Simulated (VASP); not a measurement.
# CuI (Marshite): cell size against the level of theory, part 3 of 3

Aim: relax CuI (Marshite) at several levels and hold each cell against experiment. LASPH is on for some levels and off for others; the table marks which. The start is a cell from a database of measured crystal structures.

VASP 6.6.1, plane waves and PAW; the level of theory is named at each step.

So far. Step 4 (Relaxation with r2SCAN): It ends at 27.32 Å³/atom, -1.9 % from the start, with -0.02 GPa left. The conventional cell has a = 6.024 Å. Step 5 (Relaxation with PBE + D3(BJ)): It ends at 26.66 Å³/atom, -4.3 % from the start, with -0.04 GPa left. The conventional cell has a = 5.975 Å. Against plain PBE, the dispersion term moves a by -1.7 %.

The database entry behind the starting cell differs from later determinations by our own check (about 0.15 % long (mineral sample)), so it need not match the best structure at ambient conditions.

### 6. Relaxation with r2SCAN + rVV10

This step: r2SCAN with rVV10; plane waves and PAW (Cu, I) (VASP 6.6.1).

LUSE_VDW switches on a nonlocal correlation term for dispersion.

Contents of INCAR:

```
SYSTEM = CuI
PREC = Accurate
ENCUT = 520
EDIFF = 1E-06
NELM = 100
ISMEAR = -1
SIGMA = 0.05
LREAL = .FALSE.
ALGO = Normal
METAGGA = R2SCAN
LUSE_VDW = .TRUE.
IVDW_NL = 2
BPARAM = 11.95
CPARAM = 0.0093
LASPH = .TRUE.
NBANDS = 15
LORBIT = 11
LWAVE = .FALSE.
LCHARG = .FALSE.
KPAR = 2
IBRION = 2
NSW = 60
ISIF = 3
EDIFFG = -0.01
```

Contents of POSCAR:

```
CuI
1.0
    0.0000000000      3.0315000000      3.0315000000
    3.0315000000      0.0000000000      3.0315000000
    3.0315000000      3.0315000000      0.0000000000
Cu I
1 1
Direct
    0.2500000000      0.2500000000      0.2500000000
    0.0000000000      0.0000000000      0.0000000000
```

Contents of KPOINTS:

```
Automatic mesh
0
Gamma
8 8 8
0 0 0
```

PAW data sets: Cu and I (PBE family, release 64).

The run is started by

```bash
$ mpirun -np 2 vasp_std
```

Numbers of over 12 decimals in the logs are rounded to 6 here.

Log:

```text
[banner, memory and clock lines left out]
running    2 mpi-ranks, on    1 nodes
[...]
|                                                                             |
|               ----> ADVICE to this user running VASP <----                  |
|                                                                             |
|     You have switched on vdW-DFT.                                           |
|     This routine was written and supplied by Jiri Klimes. We recommend      |
|     that you carefully read and cite the following publications:            |
|       J. Klimes, D.R. Bowler, A. Michelides                                 |
|          J. Phys.: Cond Matt. 22 022201 (2010)                              |
|       J. Klimes, D.R. Bowler, A. Michelides                                 |
|          Phys. Rev. B. 83, 195131 (2011)                                    |
|     and references therein.                                                 |
|                                                                             |

[...]
DAV:   3    -0.352408090308E+02    0.29315E-02   -0.13934E-02   884   0.386E+00    0.142E-01
Total rVV10 correction in eV:      0.5521300    21.4207758
Total rVV10 correction in eV:      0.5521300    21.4207758
DAV:   4    -0.352404556895E+02    0.35334E-03   -0.11058E-03  1238   0.442E-01    0.406E-02
Total rVV10 correction in eV:      0.5520259    21.4207758
Total rVV10 correction in eV:      0.5520259    21.4207758
DAV:   5    -0.352404412227E+02    0.14467E-04   -0.50719E-05  1143   0.751E-02    0.262E-02
Total rVV10 correction in eV:      0.5520624    21.4207758
Total rVV10 correction in eV:      0.5520624    21.4207758
DAV:   6    -0.352404205194E+02    0.20703E-04   -0.10691E-05  1396   0.697E-02    0.323E-03
Total rVV10 correction in eV:      0.5520698    21.4207758
Total rVV10 correction in eV:      0.5520698    21.4207758
DAV:   7    -0.352404208316E+02   -0.31220E-06   -0.65634E-07   519   0.129E-02
Total rVV10 correction in eV:      0.5520831    21.4207758
Total rVV10 correction in eV:      0.5520831    21.4207758
Total rVV10 correction in eV:      0.5520805    21.4207758
Total rVV10 correction in eV:      0.5520805    21.4207758
   3 F= -.35240421E+02 E0= -.35240421E+02  d E =-.108898E-01
[...]
reached required accuracy - stopping structural energy minimisation
```

Elapsed: 2.5 min, on 2 MPI ranks of Intel Xeon Platinum 8488C (Sapphire Rapids), shared host; peak memory 0.65 GiB.

Parts of OUTCAR (step 6):

```text
  Total       -0.0017337     -0.0017337     -0.0017337      0.0000000     -0.0000000      0.0000000
  in kB       -0.0517429     -0.0517429     -0.0517429      0.0000000     -0.0000000      0.0000000
  external PRESSURE =      -0.0517429 kB  Pullay stress =       0.0000000 kB

 POSITION                                       TOTAL-FORCE (eV/Angst)
 -----------------------------------------------------------------------------------
      1.49706      1.49706      1.49706        -0.000000     -0.000000     -0.000000
      0.00000      0.00000      0.00000         0.000000      0.000000      0.000000
 -----------------------------------------------------------------------------------
    total drift:                               -0.000012     -0.000012     -0.000012

  FREE ENERGIE OF THE ION-ELECTRON SYSTEM (eV)
  ---------------------------------------------------
  free  energy   TOTEN  =       -35.2404208316 eV

  energy  without entropy=      -35.2404208308  energy(sigma->0) =      -35.24042083

[... 2 parts as in an earlier step ...]

[... 2 further parts left out ...]
[key lines of the parts left out:]
E-fermi :   5.5360
```

It ends at 26.84 Å³/atom, -3.7 % from the start, with -0.01 GPa left. The conventional cell has a = 5.988 Å. Against plain r2SCAN, the dispersion term moves a by -0.6 %.

### 7. Relaxation with optB88-vdW

This step: optB88-vdW; plane waves and PAW (Cu, I) (VASP 6.6.1).

optB88-vdW pairs nonlocal correlation with a B88-type exchange refitted to the binding of molecular dimers.

INCAR: that of step 6 with these lines changed.

```diff
@@ -9,7 +9,7 @@
 ALGO = Normal
-METAGGA = R2SCAN
+GGA = BO
+AGGAC = 0
 LUSE_VDW = .TRUE.
-IVDW_NL = 2
-BPARAM = 11.95
-CPARAM = 0.0093
+PARAM1 = 0.1833333333
+PARAM2 = 0.22
 LASPH = .TRUE.
```

POSCAR is that of step 6.

KPOINTS is that of step 6.

The run is started by

```bash
$ mpirun -np 2 vasp_std
```

Log:

```text
[banner, memory and clock lines left out]
running    2 mpi-ranks, on    1 nodes
[...]
[... a notice as in an earlier step ...]

 [... a notice as in an earlier step ...]

 LDA part: xc-table for (Slater+PW92), standard interpolation
 POSCAR, INCAR and KPOINTS ok, starting setup
[...]
entering main loop
       N       E                     dE             d eps       ncg     rms          rms(c)
DAV:   1     0.100610853988E+03    0.10061E+03   -0.75245E+03   870   0.127E+03
DAV:   2     0.519516995064E+01   -0.95416E+02   -0.86905E+02   905   0.238E+02
DAV:   3    -0.636667150731E+00   -0.58318E+01   -0.57515E+01  1192   0.634E+01
DAV:   4    -0.797569596729E+00   -0.16090E+00   -0.16084E+00   975   0.102E+01
[...]
DAV:  10    -0.640326697469E+00   -0.77525E-04   -0.36136E-04  1102   0.150E-01    0.152E-02
DAV:  11    -0.640329761290E+00   -0.30638E-05   -0.19693E-05  1354   0.768E-02    0.571E-03
DAV:  12    -0.640330014131E+00   -0.25284E-06   -0.18277E-06   947   0.374E-02
   1 F= -.64033001E+00 E0= -.64032993E+00  d E =-.640330E+00
[...]
reached required accuracy - stopping structural energy minimisation
```

Run time: 33 s. Hardware: 2 MPI ranks; peak memory 0.78 GiB; 64 s of CPU time.

OUTCAR, selected parts (step 7):

```text
  Total        0.0196292      0.0196292      0.0196292      0.0000000     -0.0000000     -0.0000000
  in kB        0.5644309      0.5644309      0.5644309      0.0000000     -0.0000000     -0.0000000
  external PRESSURE =       0.5644309 kB  Pullay stress =       0.0000000 kB

 POSITION                                       TOTAL-FORCE (eV/Angst)
 -----------------------------------------------------------------------------------
      1.51575      1.51575      1.51575         0.000000      0.000000      0.000000
      0.00000      0.00000      0.00000        -0.000000     -0.000000     -0.000000
 -----------------------------------------------------------------------------------
    total drift:                               -0.000002     -0.000002     -0.000002

  FREE ENERGIE OF THE ION-ELECTRON SYSTEM (eV)
  ---------------------------------------------------
  free  energy   TOTEN  =        -0.6403300141 eV

  energy  without entropy=       -0.6403298508  energy(sigma->0) =       -0.64032993

[... 2 parts as in an earlier step ...]

[... 2 further parts left out ...]
[key lines of the parts left out:]
E-fermi :   4.8284
```

It ends at 27.86 Å³/atom, under 0.05 % from the start, with 0.06 GPa left. The conventional cell has a = 6.063 Å.

### 8. Relaxation with AM05

This step: AM05; plane waves and PAW (Cu, I) (VASP 6.6.1).

AM05 is built from the electron gas and the surface model, and does well on lattice constants.

INCAR: that of step 7 with these lines changed.

```diff
@@ -9,8 +9,3 @@
 ALGO = Normal
-GGA = BO
-AGGAC = 0
-LUSE_VDW = .TRUE.
-PARAM1 = 0.1833333333
-PARAM2 = 0.22
-LASPH = .TRUE.
+GGA = AM
 NBANDS = 15
```

POSCAR is that of step 7.

KPOINTS is that of step 7.

The run is started by

```bash
$ mpirun -np 2 vasp_std
```

Log:

```text
[banner, memory and clock lines left out]
running    2 mpi-ranks, on    1 nodes
[...]
[... a notice as in an earlier step ...]

 LDA part: xc-table for (Slater+PW92), standard interpolation
 POSCAR, INCAR and KPOINTS ok, starting setup
[...]
entering main loop
       N       E                     dE             d eps       ncg     rms          rms(c)
DAV:   1     0.950042451015E+02    0.95004E+02   -0.74919E+03   870   0.127E+03
DAV:   2    -0.138767744596E+00   -0.95143E+02   -0.86570E+02   905   0.237E+02
DAV:   3    -0.587053928009E+01   -0.57318E+01   -0.56504E+01  1192   0.628E+01
DAV:   4    -0.603074256956E+01   -0.16020E+00   -0.16014E+00   968   0.101E+01
[...]
DAV:  12    -0.579140042546E+01   -0.14834E-05   -0.23556E-05  1129   0.438E-02    0.330E-02
DAV:  13    -0.579139925592E+01    0.11695E-05   -0.23544E-06  1074   0.430E-02    0.170E-02
DAV:  14    -0.579139941791E+01   -0.16199E-06   -0.98114E-06  1151   0.882E-02
   1 F= -.57913994E+01 E0= -.57913994E+01  d E =-.579140E+01
[...]
DAV:  10    -0.580632449187E+01    0.82086E-05   -0.33788E-05  1108   0.198E-01    0.100E-02
DAV:  11    -0.580632487419E+01   -0.38232E-06   -0.33682E-06   898   0.116E-02
   2 F= -.58063249E+01 E0= -.58063249E+01  d E =-.149255E-01
 trial-energy change:   -0.014925  1 .order   -0.014122   -0.030883    0.002639
 step:   0.9306(harm=  0.9213)  dis= 0.00000  next Energy=    -5.806416 (dE=-0.150E-01)
[...]
N       E                     dE             d eps       ncg     rms          rms(c)
DAV:   1    -0.580942480148E+01   -0.31003E-02   -0.45911E-02   877   0.504E+00    0.432E-01
DAV:   2    -0.580756871461E+01    0.18561E-02   -0.25756E-02   877   0.510E+00    0.179E-01
DAV:   3    -0.580644819607E+01    0.11205E-02   -0.51041E-03   884   0.238E+00    0.773E-02
DAV:   4    -0.580634684081E+01    0.10136E-03   -0.32630E-04  1154   0.186E-01    0.288E-02
DAV:   5    -0.580634299453E+01    0.38463E-05   -0.88291E-06  1262   0.564E-02    0.264E-02
DAV:   6    -0.580634052360E+01    0.24709E-05   -0.18205E-06  1026   0.249E-02    0.842E-03
DAV:   7    -0.580634042470E+01    0.98898E-07   -0.95642E-07   569   0.308E-02
   3 F= -.58063404E+01 E0= -.58063404E+01  d E =-.149410E-01
[...]
reached required accuracy - stopping structural energy minimisation
```

Run time: 18 s. Hardware: 2 MPI ranks; peak memory 0.38 GiB; 35 s of CPU time.

Parts of OUTCAR (step 8):

```text
  Total       -0.0183300     -0.0183300     -0.0183300     -0.0000000     -0.0000000     -0.0000000
  in kB       -0.5509556     -0.5509556     -0.5509556     -0.0000000     -0.0000000     -0.0000000
  external PRESSURE =      -0.5509556 kB  Pullay stress =       0.0000000 kB

 POSITION                                       TOTAL-FORCE (eV/Angst)
 -----------------------------------------------------------------------------------
      1.49352      1.49352      1.49352        -0.000000     -0.000000     -0.000000
      0.00000      0.00000      0.00000         0.000000      0.000000      0.000000
 -----------------------------------------------------------------------------------
    total drift:                                0.000001      0.000001      0.000001

  FREE ENERGIE OF THE ION-ELECTRON SYSTEM (eV)
  ---------------------------------------------------
  free  energy   TOTEN  =        -5.8063404247 eV

  energy  without entropy=       -5.8063403818  energy(sigma->0) =       -5.80634040

[... 2 parts as in an earlier step ...]

[... 2 further parts left out ...]
[key lines of the parts left out:]
E-fermi :   5.5036
```

It ends at 26.65 Å³/atom, -4.3 % from the start, with -0.06 GPa left. The conventional cell has a = 5.974 Å.

### 9. Relaxation with PBE + TS

This step: PBE with TS; plane waves and PAW (Cu, I) (VASP 6.6.1).

The Tkatchenko-Scheffler scheme scales free-atom polarisabilities by Hirshfeld volumes.

INCAR: that of step 8 with these lines changed.

```diff
@@ -9,3 +9,4 @@
 ALGO = Normal
-GGA = AM
+GGA = PE
+IVDW = 20
 NBANDS = 15
```

POSCAR is that of step 8.

KPOINTS is that of step 8.

The run is started by

```bash
$ mpirun -np 2 vasp_std
```

Log:

```text
[... set-up lines as in an earlier step ...]
 entering main loop
       N       E                     dE             d eps       ncg     rms          rms(c)
[... 14 cycles as in an earlier step ...]
 augmentation electrons   18.182560
 total        electrons   18.182560
 augmentation electrons   435.352078575568
 total        electrons   435.352078575568
 augmentation electrons   5.666925
 soft         electrons   12.515636
 total        electrons   18.182561
 translations:           2           2           2
   1 F= -.61071646E+01 E0= -.61071645E+01  d E =-.610716E+01
[...]
2 F= -.61171700E+01 E0= -.61171700E+01  d E =-.100054E-01
[...]
3 F= -.61165607E+01 E0= -.61165607E+01  d E =-.939614E-02
[...]
4 F= -.61170191E+01 E0= -.61170190E+01  d E =-.985447E-02
[...]
5 F= -.61173767E+01 E0= -.61173767E+01  d E =-.357631E-03
[...]
6 F= -.61174100E+01 E0= -.61174100E+01  d E =-.390942E-03
[...]
reached required accuracy - stopping structural energy minimisation
```

The job ended after 31 s (2 MPI ranks; peak memory 0.39 GiB).

OUTCAR, selected parts (step 9):

```text
  Edisp (eV):   -0.57052

  Total      -0.00545    -0.00545    -0.00545     0.00000     0.00000    -0.00000
  in kB      -0.16240    -0.16240    -0.16240     0.00000     0.00000    -0.00000
  external pressure =       -0.16 kB  Pullay stress =        0.00 kB

 POSITION                                       TOTAL-FORCE (eV/Angst)
 -----------------------------------------------------------------------------------
      1.49765      1.49765      1.49765         0.000000      0.000000      0.000000
      0.00000      0.00000      0.00000        -0.000000     -0.000000     -0.000000
 -----------------------------------------------------------------------------------
    total drift:                                0.000001      0.000001      0.000001

  FREE ENERGIE OF THE ION-ELECTRON SYSTEM (eV)
  ---------------------------------------------------
  free  energy   TOTEN  =        -6.1174100017 eV

  energy  without entropy=       -6.1174099540  energy(sigma->0) =       -6.11740998

[... 2 parts as in an earlier step ...]

[... 2 further parts left out ...]
[key lines of the parts left out:]
E-fermi :   5.4865
```

It ends at 26.87 Å³/atom, -3.5 % from the start, with -0.02 GPa left. The conventional cell has a = 5.991 Å. Against plain PBE, the dispersion term moves a by -1.5 %.

### 10. The cells as a table

This step: relaxed cells at several levels; plane waves and PAW (VASP 6.6.1).

This step runs nothing: it gathers the runs above.

Lengths are those of the conventional cell; cost is the wall time of each run, as given at its step, times its ranks, without the set-up around it; LASPH differs between rows, which moves results and costs too. Results by level, by row:

| level | volume (Å³/atom) | change from the start (%) | a (Å) | cost (core minutes) | LASPH |
| --- | --- | --- | --- | --- | --- |
| LDA | 25.34 | -9.1 | 5.874 | 0.427 | off |
| PBE | 28.1 | 0.9 | 6.081 | 0.393 | off |
| r2SCAN | 27.32 | -1.9 | 6.024 | 2 | on |
| PBE + D3(BJ) | 26.66 | -4.3 | 5.975 | 1.53 | off |
| r2SCAN + rVV10 | 26.84 | -3.7 | 5.988 | 4.9 | on |
| optB88-vdW | 27.86 | 0 | 6.063 | 1.1 | on |
| AM05 | 26.65 | -4.3 | 5.974 | 0.6 | off |
| PBE + TS | 26.87 | -3.5 | 5.991 | 1.03 | off |

### 11. What came out

| Item | Value |
| --- | --- |
| volume, LDA | 25.34 Å³/atom |
| volume, PBE | 28.10 Å³/atom |
| volume, r2SCAN | 27.32 Å³/atom |
| volume, PBE + D3(BJ) | 26.66 Å³/atom |
| volume, r2SCAN + rVV10 | 26.84 Å³/atom |
| volume, optB88-vdW | 27.86 Å³/atom |
| volume, AM05 | 26.65 Å³/atom |
| volume, PBE + TS | 26.87 Å³/atom |

What this shows: For CuI (Marshite) the levels give volumes between 25.34 Å³/atom (LDA) and 28.10 Å³/atom (PBE), a spread of 10.9 %, while the cost of the finished runs spans a factor of 12. Within 1 % of experiment on every length: PBE, r2SCAN and optB88-vdW. The nearest, optB88-vdW, took 2.8 times the core time of PBE and lowers the largest miss from 0.45 to 0.17 %. Thermal and zero-point expansion, often some tenths of a per cent in length, bear on this order: with the measured lengths lowered by an assumed 0.4 % the nearest becomes r2SCAN. The costs hold the number of ionic steps as well as the price of the functional. The closing table has room for seven levels; PBE + TS stands in the table of levels alone. Adding D3(BJ) to PBE changes the volume by -5.1 % (a by -1.7 %). Adding rVV10 to r2SCAN changes the volume by -1.8 % (a by -0.6 %). Adding TS to PBE changes the volume by -4.4 % (a by -1.5 %). Within 0.02 Å all end in space group F-43m; the runs can't lower the symmetry of the start. LASPH is on for some levels and off for others, so differences between them are not the functional's alone. Each is a single relaxation on the plane waves of the start cell, so larger changes of volume carry a basis-set error that was not tested here.

Calculation against experiment:

| quantity | measured | LDA | PBE | r2SCAN | PBE + D3(BJ) | r2SCAN + rVV10 | optB88-vdW | AM05 |
| --- | --- | --- | --- | --- | --- | --- | --- | --- |
| lattice constant a (Å) | 6.053 | 5.874 (-3.0 %) | 6.081 (+0.5 %) | 6.024 (-0.5 %) | 5.975 (-1.3 %) | 5.988 (-1.1 %) | 6.063 (+0.2 %) | 5.974 (-1.3 %) |

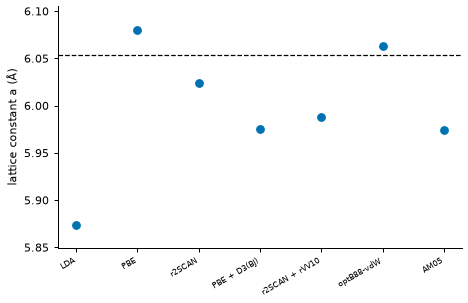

The lattice constant a by level; the dashed line is the measured value.

Measured values from arxiv:2305.18931 (2023).

How well it matches: For the lattice constant a, of the levels listed nearest comes optB88-vdW (+0.2 %, good agreement) and farthest LDA (-3.0 %, a clear miss). The grades are ours: good and fair within 0.7 and 1.5 % for the lattice constant a. For lattice constants the calculation has a static lattice, without zero-point motion or thermal expansion.

[Lines on the potential files, build, host, timing and source positions are cut from VASP's logs without a mark.]

[Logs are printed without paths, hosts, clocks, repeated set-up lines and the standing remarks that a program may print on its own settings, such as how far it seeks lower states.]

[Hosts, paths, dates, database ids (printed as entryN), source tags and the programs' standing remarks are cut or masked in the printed files.]

[A measured line is paired with the nearest computed mode of its activity, which favours agreement.]

[In band tables of VASP the shares of atoms and orbitals are scaled to a sum of 1 inside the atoms' spheres.]
